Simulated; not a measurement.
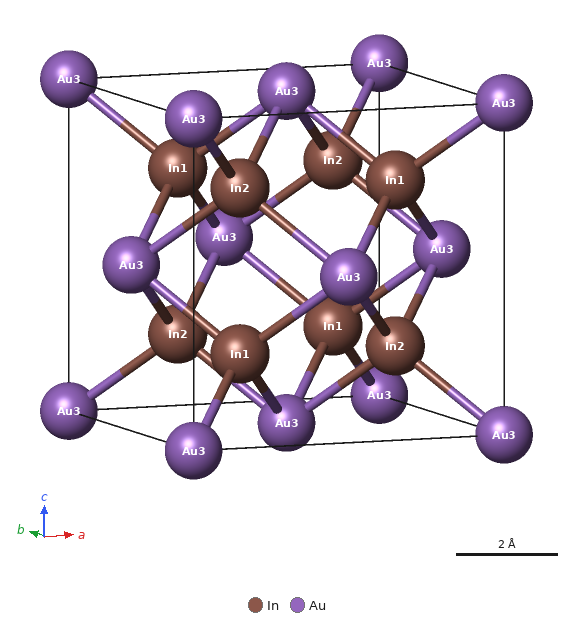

Fig. 1: The structure as given in the input (ball-and-stick view of the cell 4 times as large as that of the calculation, set on its symmetry axes, seen slightly off an axis; atoms are numbered from 1 in the order of the input). An atom can appear more than once, as a periodic image. Near neighbours in the periodic cell (some may lie outside the picture): In has 4 Au at 2.88 Å; Au has 8 In at 2.88 Å.

In2Au: single-point calculation (part 1 of 2)

In2Au (Fm-3m, 3 atoms in the cell), computed with DFT, PBE, plane waves, PAW, spin-orbit coupling.

The structure derives from an entry of the Crystallography Open Database. Some settings of this run were made unusual or wrong on purpose. Figures and captions count atoms from 1; the log counts them from 0 in places.

### Input
```yaml
crystal:
  lattice:
    - [0.0, 3.3303080399, 3.3303080399]
    - [3.3303080399, 0.0, 3.3303080399]
    - [3.3303080399, 3.3303080399, 0.0]
  atoms:
    - { symbol: In, position: [0.25, 0.25, 0.25] }
    - { symbol: In, position: [0.75, 0.75, 0.75] }
    - { symbol: Au, position: [0.0, 0.0, 0.0] }
basis:
  ecutwfc: 420
  ecutrho_ratio: 4
kpoints:
  mp_grid: { grid: [10, 10, 10] }
hamiltonian:
  xc: pbe
scf:
  occupations: { method: gaussian, width: 0.05 }
  mixing: { algorithm: anderson, beta: 0.005, ndim: 1 }
  max_iter: 80
output:
  forces: true
  stress: true
magnetization:
  noncollinear: true
  spin_orbit: true
```

Launch command:
```bash
dft run input.yaml --threads 4 --pin off --max-ram 7168MiB --backend cpu --events-out ev --progress --plain --runs-dir out
```

### What the program printed
```
Engine: dft, aarch64-unknown-linux-gnu
Pseudopotentials: kind: paw_fr
Pseudopotential: In, paw_fr, valence charge 13, recommended cutoff 420 eV (normal), In.paw#standard-fr
Pseudopotential: Au, paw_fr, valence charge 19, recommended cutoff 420 eV (normal), Au.paw#standard-fr
Functional definition: PBE
  parameter kappa = 0.804
  parameter beta = 0.06672455060314922
  exchange = pbe_x(kappa = kappa, mu = beta*pi^2/3)
  correlation = pbe_c(beta = beta)
non-collinear run that drives no moment, with spin-orbit: no starting moment large enough to seed its density (crystal.atoms[].spin), no starting occupations that ask for one, no magnetisation constraint and no magnetic field, so the semilocal B_xc is pinned to zero
Crystal: 3 atoms, lattice volume = 73.873 Å³
Basis set: ecut = 420 eV, 1459 PW (Γ), exchange–correlation on 64×64×64 points (8 copies of the dense FFT grid, shifted against one another)
Bands: 54, of which v1, the nominal top of the filled ones, is band 45 counted from 1 (44 counted from 0)
Symmetry: 48 space group operations + 48 with time reversal
Magnetic group: BNS 225.117 (UNI 1619), of the structure as read, at distance tolerance 4.2e-5 Å
k-points: 47 of 1000
Projection manifold: j_resolved (fully-relativistic pseudo-atomic orbitals)
Non-local potential: In, projectors of the file, l = 0: 2, l = 1: 4, l = 2: 4, l = 3: 4
Non-local potential: Au, projectors of the file, l = 0: 3, l = 1: 4, l = 2: 4, l = 3: 2
PAW form: soft (Blöchl's): semilocal exchange-correlation on the pseudo side does not see the compensation charge
PAW one-centre angular grid: In, 590 points (default); XC on 64 Gauss nodes
PAW one-centre angular grid: Au, 590 points (default); XC on 64 Gauss nodes
Initial density: superposition of atomic densities (chi_scale 0.1, normalization cell, long waves kept (reshape's long-wave potential 0.00 eV rms))
Initial wavefunctions: pseudopotential atomic-orbital guess
Functional: x = pbe(κ = 0.804, μ = 0.2195149727645171), c = pbe(β = 0.06672455060314922)
```

The run behind this (3 atoms in its input) took 69 s (wall time) on 4 threads of Arm Neoverse V2, with a peak memory of 1.3 GiB. The host was shared with other jobs. The program was a development build.
